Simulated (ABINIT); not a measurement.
# Quasiparticle gap of CsBr (Fm-3m) in ABINIT, part 2 of 3

Aim: the G0W0 gap of CsBr (Fm-3m) on LDA, step by step.

ABINIT 10.8.3.22 (patched build); LDA and many-body steps on it, plane waves. Known limits of the many-body steps: not at the basis limit; no spin-orbit coupling; coarse k mesh.

So far. Step 2 (Ground state): The gap is direct, at Γ.

## (3) Bands along the symmetry lines

Level of this step: DFT, LDA, plane waves, norm-conserving pseudopotentials (ABINIT).

Levels along a band path, at the cheap level, show where the edges lie and whether the meshes to come will hold them.

run.abi

```
acell 3*1.0 Angstrom
rprim 
  -0.000000000000 3.661035059300 3.661035059300
  3.661035059300 -0.000000000000 3.661035059300
  3.661035059300 3.661035059300 -0.000000000000
ntypat 2
znucl 55 35
natom 2
typat 1 2
xred 
  0.000000000000 0.000000000000 0.000000000000
  0.500000000000 0.500000000000 0.500000000000
pp_dirpath "pseudos"
pseudos "Cs.upf, Br.upf"
ecut 18
iscf -2
irdden 1
kptopt 0
nkpt 50
kpt 
  0.00000000 0.00000000 0.00000000
  0.06250000 0.00000000 0.06250000
  0.12500000 0.00000000 0.12500000
  0.18750000 0.00000000 0.18750000
  0.25000000 0.00000000 0.25000000
  0.31250000 0.00000000 0.31250000
  0.37500000 0.00000000 0.37500000
  0.43750000 0.00000000 0.43750000
  0.50000000 0.00000000 0.50000000
  0.51562500 0.03125000 0.51562500
  0.53125000 0.06250000 0.53125000
  0.54687500 0.09375000 0.54687500
  0.56250000 0.12500000 0.56250000
  0.57812500 0.15625000 0.57812500
  0.59375000 0.18750000 0.59375000
  0.60937500 0.21875000 0.60937500
  0.62500000 0.25000000 0.62500000
  0.37500000 0.37500000 0.75000000
  0.32812500 0.32812500 0.65625000
  0.28125000 0.28125000 0.56250000
  0.23437500 0.23437500 0.46875000
  0.18750000 0.18750000 0.37500000
  0.14062500 0.14062500 0.28125000
  0.09375000 0.09375000 0.18750000
  0.04687500 0.04687500 0.09375000
  0.00000000 0.00000000 0.00000000
  0.06250000 0.06250000 0.06250000
  0.12500000 0.12500000 0.12500000
  0.18750000 0.18750000 0.18750000
  0.25000000 0.25000000 0.25000000
  0.31250000 0.31250000 0.31250000
  0.37500000 0.37500000 0.37500000
  0.43750000 0.43750000 0.43750000
  0.50000000 0.50000000 0.50000000
  0.50000000 0.46875000 0.53125000
  0.50000000 0.43750000 0.56250000
  0.50000000 0.40625000 0.59375000
  0.50000000 0.37500000 0.62500000
  0.50000000 0.34375000 0.65625000
  0.50000000 0.31250000 0.68750000
  0.50000000 0.28125000 0.71875000
  0.50000000 0.25000000 0.75000000
  0.50000000 0.21875000 0.71875000
  0.50000000 0.18750000 0.68750000
  0.50000000 0.15625000 0.65625000
  0.50000000 0.12500000 0.62500000
  0.50000000 0.09375000 0.59375000
  0.50000000 0.06250000 0.56250000
  0.50000000 0.03125000 0.53125000
  0.50000000 0.00000000 0.50000000
istwfk *1
nband 15
nbdbuf 2
tolwfr 1e-08
nstep 40
prtwf 0
prtvol 0
indata_prefix "in"
outdata_prefix "out"
tmpdata_prefix "tmp"
```

Run with:

```
> abinit run.abi > log
```

Numbers of over 12 decimals in the logs are rounded to 6 here.

Output:

```text
.Version 10.8.3.22 of ABINIT. v10.8.2 released Aug 2026.

 Symmetries : space group Fm -3 m (#225); Bravais cF (face-center cubic)
[... echo of the input left out ...]
== DATASET  1 ==================================================================
-   mpi_nproc: 1, omp_nthreads: -1 (-1 if OMP is not activated)

--- !DatasetInfo
iteration_state: {dtset: 1, }
dimensions: {natom: 2, nkpt: 50, mband: 15, nsppol: 1, nspinor: 1, nspden: 1, mpw: 2450, }
cutoff_energies: {ecut:  18.0, pawecutdg:  -1.0, }
electrons: {nelect:   1.60000000E+01, charge:   0.00000000E+00, occopt:   1.00000000E+00, tsmear:   1.00000000E-02, }

 Real(R)+Recip(G) space primitive vectors, cartesian coordinates (Bohr,Bohr^-1):
 R(1)=  0.0000000  6.9183536  6.9183536  G(1)= -0.0722715  0.0722715  0.0722715
 R(2)=  6.9183536  0.0000000  6.9183536  G(2)=  0.0722715 -0.0722715  0.0722715
 R(3)=  6.9183536  6.9183536  0.0000000  G(3)=  0.0722715  0.0722715 -0.0722715
 Unit cell volume ucvol=  6.6227485E+02 bohr^3
 Angles (23,13,12)=  6.00000000E+01  6.00000000E+01  6.00000000E+01 degrees

 getcut: wavevector=  0.0000  0.0000  0.0000  ngfft=  40  40  40
         ecut(hartree)=     18.000   => boxcut(ratio)=   2.14063

--- Pseudopotential description ------------------------------------------------
- Cs Generated using ONCVPSP code by D. R. Hamann
- 55.00000   9.00000  201201                  znucl, zion, pspdat
12 -1012 3 -1 2328                            pspcod,pspxc,lmax,lloc,mmax
     nproj     2     2     2     2
  pspatm : epsatm=   21.68725381
         --- l  ekb(1:nproj) -->
             0    6.247599    0.778427
             1    6.343167    0.797067
             2    3.778962    0.917083
[...]
pspatm: atomic psp has been read  and splines computed

- Br Generated using ONCVPSP code by D. R. Hamann
- 35.00000   7.00000  180309                  znucl, zion, pspdat
12 -1012 2 -1 1084                            pspcod,pspxc,lmax,lloc,mmax
     nproj     2     2     2     0
  pspatm : epsatm=   10.24179696
         --- l  ekb(1:nproj) -->
[...]
pspatm: atomic psp has been read  and splines computed

--------------------------------------------------------------------------------

================================================================================
 prteigrs : about to open file out_EIG
 Non-SCF case, kpt    1 (  0.00000  0.00000  0.00000), residuals and eigenvalues=
  5.44E-09  6.12E-09  5.26E-09  7.04E-09  6.57E-09  4.01E-09  5.44E-09  6.70E-09
  7.56E-09  9.85E-09  6.13E-09  6.33E-09  4.57E-09  1.59E-08  9.42E-09
 -7.2975E-01 -4.6150E-01 -2.4050E-01 -2.4050E-01 -2.4050E-01 -1.6920E-02
 -1.6920E-02 -1.6920E-02  1.2785E-01  2.1363E-01  2.1363E-01  2.1363E-01
[...]
Non-SCF case, kpt    2 (  0.06250  0.00000  0.06250), residuals and eigenvalues=
  9.11E-09  5.63E-09  7.78E-09  9.36E-09  7.49E-09  6.42E-09  4.56E-09  7.97E-09
[...]
9.29E-09  6.40E-09  4.80E-09  8.98E-09  2.72E-09  3.69E-09  7.51E-09  7.94E-09
  9.43E-09  4.55E-09  4.30E-09  9.46E-09  5.12E-09  5.75E-09  1.38E-07
[...]
Non-SCF case, kpt   49 (  0.50000  0.03125  0.53125), residuals and eigenvalues=
[...]
Non-SCF case, kpt   50 (  0.50000  0.00000  0.50000), residuals and eigenvalues=
[...]
-7.2885E-01 -4.6123E-01 -2.5173E-01 -2.4496E-01 -2.4496E-01 -2.1674E-02
 -1.8074E-02 -1.8074E-02  1.6053E-01  2.1774E-01  2.7872E-01  2.8408E-01
[...]
--- !ResultsGS
iteration_state: {dtset: 1, }
comment   : Summary of ground state results
lattice_vectors:
- [ -0.0000000,   6.9183536,   6.9183536, ]
- [  6.9183536,  -0.0000000,   6.9183536, ]
- [  6.9183536,   6.9183536,  -0.0000000, ]
lattice_lengths: [   9.78403,    9.78403,    9.78403, ]
lattice_angles: [ 60.000,  60.000,  60.000, ] # degrees, (23, 13, 12)
lattice_volume:   6.6227485E+02
convergence: {deltae:  0.000E+00, res2:  0.000E+00, residm:  9.978E-09, diffor:  0.000E+00, }
etotal    :  -3.93504621E+01
entropy   :   0.00000000E+00
fermie    :  -1.69195381E-02
cartesian_stress_tensor: null
pressure_GPa: null
xred      :
- [  0.0000E+00,   0.0000E+00,   0.0000E+00, Cs]
- [  5.0000E-01,   5.0000E-01,   5.0000E-01, Br]
cartesian_forces: null
force_length_stats: {min: null, max: null, mean: null, }

 Integrated electronic density in atomic spheres:
 ------------------------------------------------
 Atom  Sphere_radius  Integrated_density
[...]
================================================================================

 ----iterations are completed or convergence reached----

 Mean square residual over all n,k,spin=   67.543E-10; max=  99.783E-10
 reduced coordinates (array xred) for    2 atoms
       0.000000000000      0.000000000000      0.000000000000
       0.500000000000      0.500000000000      0.500000000000

 cartesian coordinates (angstrom) at end:
    1      0.000000     0.000000     0.000000
    2      3.661035     3.661035     3.661035
 length scales=  1.889726125908  1.889726125908  1.889726125908 bohr
              =  1.000000000000  1.000000000000  1.000000000000 angstroms
 prteigrs : about to open file out_EIG
 Eigenvalues (hartree) for nkpt=  50  k points:
 kpt#   1, nband= 15, wtk=  1.00000, kpt=  0.0000  0.0000  0.0000 (reduced coord)
[...]
kpt#   2, nband= 15, wtk=  1.00000, kpt=  0.0625  0.0000  0.0625 (reduced coord)
[...]
kpt#   3, nband= 15, wtk=  1.00000, kpt=  0.1250  0.0000  0.1250 (reduced coord)
[...]
kpt#  49, nband= 15, wtk=  1.00000, kpt=  0.5000  0.0313  0.5313 (reduced coord)
  -0.72885   -0.46125   -0.25167   -0.24503   -0.24482   -0.02167   -0.01864   -0.01815
   0.16137    0.21886    0.27962    0.28138    0.29378    0.32624    0.32806
 kpt#  50, nband= 15, wtk=  1.00000, kpt=  0.5000  0.0000  0.5000 (reduced coord)
  -0.72885   -0.46123   -0.25173   -0.24496   -0.24496   -0.02167   -0.01807   -0.01807
   0.16053    0.21774    0.27872    0.28408    0.29445    0.32620    0.32620

== END DATASET(S) ==============================================================
================================================================================

 -outvars: echo values of variables after computation  --------
            nband          15
             nkpt          50
          spgroup         225
 [... the other variables as echoed above ...]

 Calculation completed.
```

Elapsed: 32 s, on 1 MPI rank of Arm Neoverse V2, shared host; peak memory 0.09 GiB.

Numbers from this step:

| Item | Value |
| --- | --- |
| gap | 3.939 eV |
| k of the valence top | 0, 0, 0 |
| k of the conduction bottom | 0, 0, 0 |
| least direct gap | 3.939 eV |

The gap is 3.939 eV, as in the run before at this level.

Electronic bands along the path, in eV, zero at the top of the highest filled band; v1 is the highest filled band, c1 the lowest empty one:

| point | v4 | v3 | v2 | v1 | c1 | c2 | c3 | c4 |
| --- | --- | --- | --- | --- | --- | --- | --- | --- |
| Γ | -6.08 | 0.00 | 0.00 | 0.00 | 3.94 | 6.27 | 6.27 | 6.27 |
| X | -6.21 | -0.13 | -0.03 | -0.03 | 4.83 | 6.39 | 8.04 | 8.19 |
| U | -6.16 | -0.32 | -0.19 | -0.12 | 5.49 | 7.12 | 7.19 | 8.06 |
| jump to K | -6.16 | -0.32 | -0.19 | -0.12 | 5.49 | 7.12 | 7.19 | 8.06 |
| Γ | -6.08 | 0.00 | 0.00 | 0.00 | 3.94 | 6.27 | 6.27 | 6.27 |
| L | -6.09 | -0.74 | -0.35 | -0.35 | 6.45 | 6.54 | 8.01 | 8.01 |
| W | -6.10 | -0.42 | -0.11 | -0.11 | 6.13 | 6.13 | 7.20 | 7.90 |
| X | -6.21 | -0.13 | -0.03 | -0.03 | 4.83 | 6.39 | 8.04 | 8.19 |

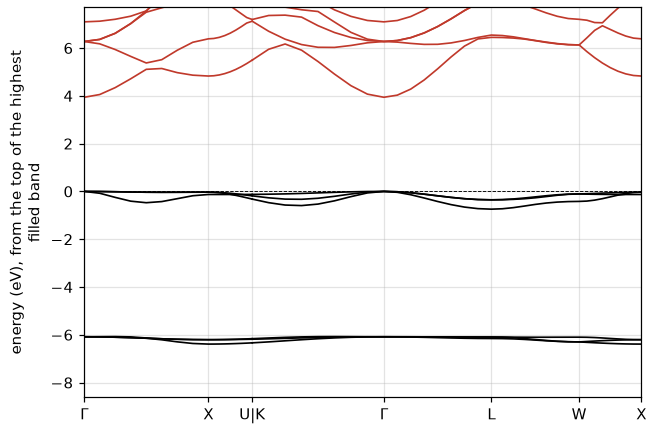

Electronic bands along the path; lines of filled and empty bands in two colours.

## (4) Empty states on the mesh, 2×2×2 mesh, 60 bands

The sums over transitions need many empty states on a uniform mesh; this step solves for them.

run.abi

```
acell 3*1.0 Angstrom
rprim 
  -0.000000000000 3.661035059300 3.661035059300
  3.661035059300 -0.000000000000 3.661035059300
  3.661035059300 3.661035059300 -0.000000000000
ntypat 2
znucl 55 35
natom 2
typat 1 2
xred 
  0.000000000000 0.000000000000 0.000000000000
  0.500000000000 0.500000000000 0.500000000000
pp_dirpath "pseudos"
pseudos "Cs.upf, Br.upf"
ecut 18
ngkpt 2 2 2
nshiftk 1
shiftk 0 0 0
kptopt 1
chksymbreak 0
iscf -2
irdden 1
istwfk *1
nband 60
nbdbuf 4
tolwfr 1e-09
nstep 60
prtvol 0
indata_prefix "in"
outdata_prefix "out"
tmpdata_prefix "tmp"
```

Run with:

```
> abinit run.abi > log
```

Output:

```text
.Version 10.8.3.22 of ABINIT. v10.8.2 released Aug 2026.

 Symmetries : space group Fm -3 m (#225); Bravais cF (face-center cubic)
[... echo of the input left out ...]
== DATASET  1 ==================================================================
-   mpi_nproc: 1, omp_nthreads: -1 (-1 if OMP is not activated)

--- !DatasetInfo
iteration_state: {dtset: 1, }
dimensions: {natom: 2, nkpt: 3, mband: 60, nsppol: 1, nspinor: 1, nspden: 1, mpw: 2450, }
cutoff_energies: {ecut:  18.0, pawecutdg:  -1.0, }
electrons: {nelect:   1.60000000E+01, charge:   0.00000000E+00, occopt:   1.00000000E+00, tsmear:   1.00000000E-02, }

 Real(R)+Recip(G) space primitive vectors, cartesian coordinates (Bohr,Bohr^-1):
 R(1)=  0.0000000  6.9183536  6.9183536  G(1)= -0.0722715  0.0722715  0.0722715
 R(2)=  6.9183536  0.0000000  6.9183536  G(2)=  0.0722715 -0.0722715  0.0722715
 R(3)=  6.9183536  6.9183536  0.0000000  G(3)=  0.0722715  0.0722715 -0.0722715
 Unit cell volume ucvol=  6.6227485E+02 bohr^3
 Angles (23,13,12)=  6.00000000E+01  6.00000000E+01  6.00000000E+01 degrees

 getcut: wavevector=  0.0000  0.0000  0.0000  ngfft=  40  40  40
         ecut(hartree)=     18.000   => boxcut(ratio)=   2.14063

--- Pseudopotential description ------------------------------------------------
- Cs Generated using ONCVPSP code by D. R. Hamann
- 55.00000   9.00000  201201                  znucl, zion, pspdat
12 -1012 3 -1 2328                            pspcod,pspxc,lmax,lloc,mmax
     nproj     2     2     2     2
  pspatm : epsatm=   21.68725381
         --- l  ekb(1:nproj) -->
             0    6.247599    0.778427
             1    6.343167    0.797067
             2    3.778962    0.917083
[...]
pspatm: atomic psp has been read  and splines computed

- Br Generated using ONCVPSP code by D. R. Hamann
- 35.00000   7.00000  180309                  znucl, zion, pspdat
12 -1012 2 -1 1084                            pspcod,pspxc,lmax,lloc,mmax
     nproj     2     2     2     0
  pspatm : epsatm=   10.24179696
         --- l  ekb(1:nproj) -->
[...]
pspatm: atomic psp has been read  and splines computed

--------------------------------------------------------------------------------

================================================================================
 prteigrs : about to open file out_EIG
 Non-SCF case, kpt    1 (  0.00000  0.00000  0.00000), residuals and eigenvalues=
  6.01E-10  6.62E-10  2.08E-10  3.64E-10  9.02E-10  2.12E-10  5.19E-10  8.89E-10
  3.25E-10  2.95E-10  4.15E-10  6.01E-10  2.30E-10  9.67E-10  3.49E-10  1.90E-10
  5.28E-10  8.45E-10  2.13E-10  3.11E-10  4.19E-10  1.88E-10  5.97E-10  8.64E-10
[...]
1.03E-09  4.26E-09  1.31E-05  8.63E-10
 -7.2975E-01 -4.6150E-01 -2.4050E-01 -2.4050E-01 -2.4050E-01 -1.6920E-02
 -1.6920E-02 -1.6920E-02  1.2785E-01  2.1363E-01  2.1363E-01  2.1363E-01
  2.4385E-01  2.4385E-01  3.2894E-01  5.2427E-01  5.2427E-01  5.2427E-01
[...]
1.0580E+00  1.0838E+00  1.0838E+00  1.0838E+00  1.0905E+00  1.1315E+00
  1.1315E+00  1.1315E+00  1.1414E+00  1.1414E+00  1.1415E+00  1.1472E+00
 prteigrs : prtvol=0 or 1, do not print more k-points.

--- !ResultsGS
iteration_state: {dtset: 1, }
comment   : Summary of ground state results
lattice_vectors:
- [ -0.0000000,   6.9183536,   6.9183536, ]
- [  6.9183536,  -0.0000000,   6.9183536, ]
- [  6.9183536,   6.9183536,  -0.0000000, ]
lattice_lengths: [   9.78403,    9.78403,    9.78403, ]
lattice_angles: [ 60.000,  60.000,  60.000, ] # degrees, (23, 13, 12)
lattice_volume:   6.6227485E+02
convergence: {deltae:  0.000E+00, res2:  0.000E+00, residm:  9.888E-10, diffor:  0.000E+00, }
etotal    :  -3.93504621E+01
entropy   :   0.00000000E+00
fermie    :  -1.69195381E-02
cartesian_stress_tensor: null
pressure_GPa: null
xred      :
- [  0.0000E+00,   0.0000E+00,   0.0000E+00, Cs]
- [  5.0000E-01,   5.0000E-01,   5.0000E-01, Br]
cartesian_forces: null
force_length_stats: {min: null, max: null, mean: null, }

 Integrated electronic density in atomic spheres:
 ------------------------------------------------
 Atom  Sphere_radius  Integrated_density
[...]
================================================================================

 ----iterations are completed or convergence reached----

 Mean square residual over all n,k,spin=   51.422E-11; max=  98.882E-11
 reduced coordinates (array xred) for    2 atoms
       0.000000000000      0.000000000000      0.000000000000
       0.500000000000      0.500000000000      0.500000000000

 cartesian coordinates (angstrom) at end:
    1      0.000000     0.000000     0.000000
    2      3.661035     3.661035     3.661035
 length scales=  1.889726125908  1.889726125908  1.889726125908 bohr
              =  1.000000000000  1.000000000000  1.000000000000 angstroms
 prteigrs : about to open file out_EIG
 Eigenvalues (hartree) for nkpt=   3  k points:
 kpt#   1, nband= 60, wtk=  0.12500, kpt=  0.0000  0.0000  0.0000 (reduced coord)
[...]
0.87581    0.87581    0.87581    1.04435    1.04435    1.04435    1.05801    1.05801
   1.05801    1.08383    1.08383    1.08383    1.09055    1.13151    1.13151    1.13151
   1.14143    1.14143    1.14154    1.14724
 prteigrs : prtvol=0 or 1, do not print more k-points.

== END DATASET(S) ==============================================================
================================================================================

 -outvars: echo values of variables after computation  --------
            nband          60
             nkpt           3
          spgroup         225
 [... the other variables as echoed above ...]

 Calculation completed.
```

It took 14 s on 1 MPI rank; peak memory 0.06 GiB.

Numbers from this step:

| Quantity | Value |
| --- | --- |
| gap | 3.939 eV |
| k of the valence top | 0, 0, 0 |
| k of the conduction bottom | 0, 0, 0 |
| least direct gap | 3.939 eV |
| k points computed | 3 |
| lowest point of the top converged band, above the valence top | 31.25 eV |

On this mesh the gap is 3.939 eV.

## (5) Screening, 2×2×2 mesh, 56 bands, screening to 98 eV

The RPA dielectric matrix is built and inverted for each q.

This step: RPA screening on LDA, plane waves, norm-conserving pseudopotentials.

Edit run.abi of step 4 so:

```diff
@@ -20,10 +20,11 @@
 chksymbreak 0
-iscf -2
-irdden 1
 istwfk *1
-nband 60
-nbdbuf 4
-tolwfr 1e-09
-nstep 60
-prtvol 0
+occopt 1
+irdwfk 1
+optdriver 3
+nband 56
+ecuteps 3.6
+inclvkb 2
+awtr 1
+symchi 1
 indata_prefix "in"
```

Run with:

```
> abinit run.abi > log
```

Output:

```text
.Version 10.8.3.22 of ABINIT. v10.8.2 released Aug 2026.

 Symmetries : space group Fm -3 m (#225); Bravais cF (face-center cubic)
[... echo of the input left out ...]
== DATASET  1 ==================================================================
-   mpi_nproc: 1, omp_nthreads: -1 (-1 if OMP is not activated)

--- !DatasetInfo
iteration_state: {dtset: 1, }
dimensions: {natom: 2, nkpt: 3, mband: 56, nsppol: 1, nspinor: 1, nspden: 1, mpw: 2450, }
cutoff_energies: {ecut:  18.0, pawecutdg:  -1.0, }
electrons: {nelect:   1.60000000E+01, charge:   0.00000000E+00, occopt:   1.00000000E+00, tsmear:   1.00000000E-02, }

 SCREENING: Calculation of the susceptibility and dielectric matrices

 Based on a program developped by R.W. Godby, V. Olevano, G. Onida, and L. Reining.
 Incorporated in ABINIT by V. Olevano, G.-M. Rignanese, and M. Torrent.
.Using double precision arithmetic ; gwpc =  8

[... cell and pseudopotentials left out ...]
--------------------------------------------------------------------------------

 ==== K-mesh for the wavefunctions ====
 Number of points in the irreducible wedge :     3
[... list of points left out ...]
 Together with 48 symmetry operations and time-reversal symmetry
 yields     8 points in the full Brillouin Zone.

 ==== Q-mesh for the screening function ====
 Number of points in the irreducible wedge :     3
[... list of points left out ...]
 Together with 48 symmetry operations and time-reversal symmetry
 yields     8 points in the full Brillouin Zone.

 setmesh: FFT mesh size selected  =    27x   27x   27
          total number of points  =        19683

 vcoul_init : cutoff-mode = AUXILIARY_FUNCTION
 q-points for optical limit:   1
     1)      0.000010    0.000020    0.000030

- screening: taking advantage of time-reversal symmetry
- Maximum band index for partially occupied states nbvw = 8
- Remaining bands to be divided among processors   nbcw = 48
- Number of bands treated by each node ~48

 Number of electrons calculated from density =   16.0000; Expected =   16.0000
 average of density, n =  0.024159
 r_s =    2.1459
 omega_plasma =   14.9933 [eV]

 calculating chi0 at frequencies [eV] :
  1    0.000000E+00    0.000000E+00
  2    0.000000E+00    1.499327E+01

--------------------------------------------------------------------------------
  q-point number  1        q = ( 0.000000, 0.000000, 0.000000) [r.l.u.]
--------------------------------------------------------------------------------
[... chi0 elements left out ...]
 For q-point:  0.000010 0.000020 0.000030
  dielectric constant =   2.6921
  dielectric constant without local fields =   3.2247

  Average fulfillment of the sum rule on Im[epsilon] for q-point    1 :     66.49  [%]
[... wings left out ...]
  q-point number  2        q = ( 0.500000, 0.000000, 0.000000) [r.l.u.]
--------------------------------------------------------------------------------
[... chi0 elements left out ...]
  Average fulfillment of the sum rule on Im[epsilon] for q-point    2 :     79.45  [%]

 [... 1 further q-points ...]
```

It took 4.1 s on 1 MPI rank; peak memory 0.12 GiB.

Numbers from this step:

* ε∞ with local fields, on this mesh, along the program's q direction: 2.692
* the same without local fields: 3.225
* plasma frequency: 14.99 eV
* plane waves in the screening matrix: 181

Local fields lower ε∞ by 17 %. On a Γ-centred mesh this coarse the value itself is usually too large, while a short band sum pulls it down.

[end of part 2 of 3]

[Paths, hosts, dates, memory and timing lines, banners, echoed tables and standing remarks are left out of the program output.]

[Logs are printed without paths, hosts, clocks, repeated set-up lines and the standing remarks that a program may print on its own settings, such as how far it seeks lower states.]

[Runs of the session that timed out or met a known fault of the program may be left out.]

[Hosts, paths, dates, database ids (printed as entryN), source tags and the programs' standing remarks are cut or masked in the printed files.]

[G0W0 gaps are taken among the corrected bands and points alone; a level outside them can change the order at an edge.]

[Where the unnamed code stands beside ABINIT at settings called matched, ABINIT's density can come from a denser mesh and the files from another edition; pairs whose starting gaps differed by over 0.03 eV were left out, so agreement reads better than it is.]
